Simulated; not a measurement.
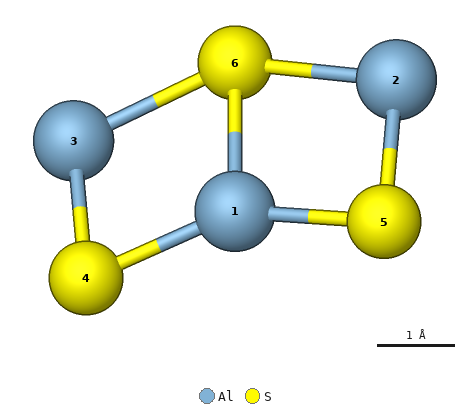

*The structure (ball-and-stick view, seen at a tilt; atoms are numbered from 1 in the order of the input). Sticks mark near contacts.*

Bond lengths as drawn: Al–S 2.15 to 2.36 Å.

## Al3S3 (charge +2): single-point calculation

- system: Al3S3, charge +2, multiplicity 2
- method: UKS r2SCAN50/6-31G

The geometry comes from this level: r2SCAN-D4/def2-SVP. Figures and captions count atoms from 1; the log counts them from 0 in places.

### Input
```yaml
crystal:
  periodic: [false, false, false]
  atoms:
    - {symbol: Al, position_ang: [-0.317283, -0.651194, -0.016259]}
    - {symbol: Al, position_ang: [2.394901, -0.188124, -0.014393]}
    - {symbol: Al, position_ang: [-1.624893, 1.768972, 0.054149]}
    - {symbol: S, position_ang: [-2.440094, -0.294957, -0.000696]}
    - {symbol: S, position_ang: [1.272094, -2.102338, -0.060131]}
    - {symbol: S, position_ang: [0.715274, 1.467651, 0.037330]}
basis:
  gaussian: {orbitals: 6-31G}
total_charge: 2
magnetization: {spin_polarized: true, initial_magnetization: 1}
hamiltonian: {xc: {name: r2SCAN50}}
scf: {lower_state_search: off}
output: {forces: true}
```

Run on 4 threads of Arm Neoverse V1, 23 GiB of memory available, shared host.

Run as:
```bash
dft run in.yaml --threads 4 --pin off --events-out ev --progress --plain --max-ram 8704MiB
```

### Output
```
Functional definition: r2SCAN50
  name "r2SCAN50"
  cite "Bursch, Neugebauer, Ehlert & Grimme, J. Chem. Phys. 156, 134105 (2022) doi:10.1063/5.0086040"
  cite "Furness, Kaplan, Ning, Perdew & Sun, J. Phys. Chem. Lett. 11, 8208 (2020) doi:10.1021/acs.jpclett.0c02405"
  cite "Furness, Kaplan, Ning, Perdew & Sun, J. Phys. Chem. Lett. 11, 9248 (2020) doi:10.1021/acs.jpclett.0c03077"
  parent r2scan
  parameter a = 0.5
  parameter k0 = 0.174
  parameter k1 = 0.065
  parameter a1 = 4.9479
  exchange = (1 - a)*r2scan_x(k0 = k0, k1 = k1, a1 = a1) + a*exact_x
  correlation = r2scan_c
these checks for a lower state are left out or cut short: stability, starts, cluster_reference, orbital_swaps, neighbouring_geometries, increment
834 factors; integrals over basis functions are off by at most 6.9e-5 eV
mean field evaluation 1: about -52262.0599 eV, gradient 3.0e1 eV
mean field evaluation 2: about -52259.6285 eV, gradient 3.7e1 eV
mean field evaluation 4: about -52269.6707 eV, gradient 2.2e0 eV
mean field evaluation 8: about -52269.7197 eV, gradient 8.3e-2 eV
mean field evaluation 16: about -52269.7200 eV, gradient 5.2e-4 eV
mean field -52269.72003128 eV, -1920.8767814609 hartree, gradient 8.2e-6 eV, S^2 0.795806; 0 other end points of the search recorded, 0 dependent functions left out
the calculation of the forces begins
reference -52269.72004380 eV, -1920.8767819208 hartree; 43, 42 occupied and 35, 36 virtual orbitals, 834 factors
Total energy: -52269.72004380 eV, -1920.8767819208 hartree
Atom 0 at    -0.317283    -0.651194    -0.016259 Å, force    -0.371866    -0.761915    -0.018852 eV/Å
Atom 1 at     2.394901    -0.188124    -0.014393 Å, force     1.022236     0.272253     0.004180 eV/Å
Atom 2 at    -1.624893     1.768972     0.054149 Å, force    -0.417606     0.973529     0.027109 eV/Å
Atom 3 at    -2.440094    -0.294957    -0.000696 Å, force    -1.249131     0.055791     0.005994 eV/Å
Atom 4 at     1.272094    -2.102338    -0.060131 Å, force     0.815034    -0.948561    -0.028802 eV/Å
Atom 5 at     0.715274     1.467651     0.037330 Å, force     0.201334     0.408903     0.010371 eV/Å
Dipole moment:     0.586590     1.201412     0.030228 e Å
Checks for a lower state left out: stability, starts, cluster_reference, orbital_swaps, neighbouring_geometries, increment
```

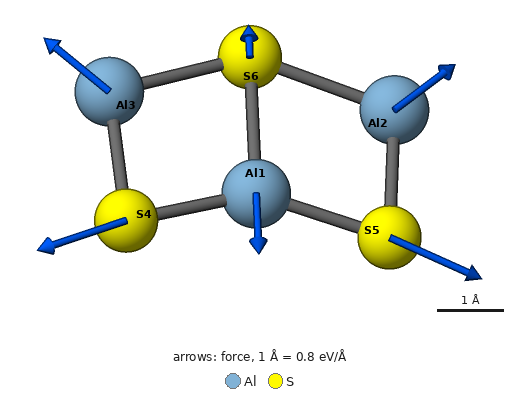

*Forces on the atoms as blue arrows (ball-and-stick view, seen at a tilt; atoms are numbered from 1 in the order of the input).*

The largest act on S4, S5 (1.25 eV/Å); Al2, Al3 (1.06 eV/Å); Al1 (0.85 eV/Å); S6 (0.46 eV/Å). The geometry is not a stationary point of this energy.

### Results in brief

```json
{"quantity": "outcome", "value": "converged"}
{"quantity": "total energy", "value": "−52269.7200 eV"}
{"quantity": "⟨S²⟩", "value": "0.796"}
{"quantity": "largest force (length of the vector)", "value": "1.251 eV/Å"}
{"quantity": "wall time", "value": "4.1 s (CPU time 15 s)"}
{"quantity": "peak memory", "value": "0.45 GiB"}
```
